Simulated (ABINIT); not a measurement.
# The band structure of RbCl

RbCl, cubic, space group Pm3̄m (No. 221), with a = 3.936 Å. These bands were taken from an LDA calculation by ABINIT (a plane-wave cutoff of 653 eV). Dots are the computed points. Zero is the top of the valence band.

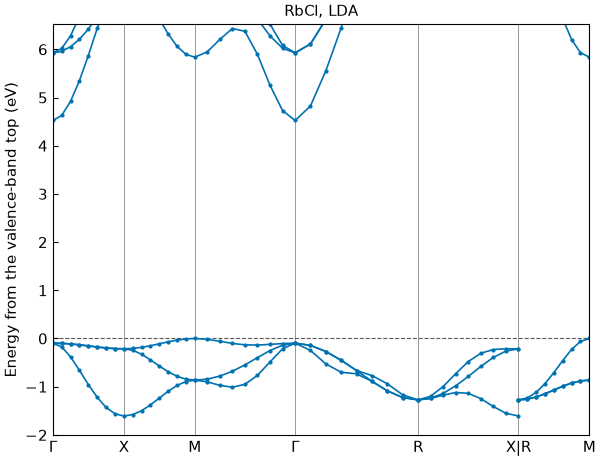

On the lines shown, the highest filled state is at M, the lowest empty one at Γ. That makes an indirect gap of 4.52 eV. Vertical transitions start at 4.62 eV, at Γ. The uppermost set of filled bands, three in number, spans 1.6 eV on these lines. LDA as a rule gives too small a gap, so the measured one is probably larger. RbCl normally takes another structure (Fm3̄m).

| point | highest filled (eV) | lowest empty (eV) | difference (eV) |
| --- | --- | --- | --- |
| Γ | −0.10 | 4.52 | 4.62 |
| X | −0.21 | 7.29 | 7.50 |
| M | 0.00 | 5.84 | 5.84 |
| R | −1.27 | 9.31 | 10.58 |

Some of these levels lie outside the frame of the plot.

Wall times in the study that this comes from, which may hold more runs than are used here (ABINIT, LDA, RbCl, 2 atoms, cutoff 24 Ha), all on 4 MPI ranks of Arm Neoverse V1, shared host:

| run | k-mesh | wall time |
| --- | --- | --- |
| SCF | 6×6×6 | 6.5 s |
| bands | – | 9 s |

Each time is that of one step. Some steps read the files of earlier runs, which need not all be listed here.
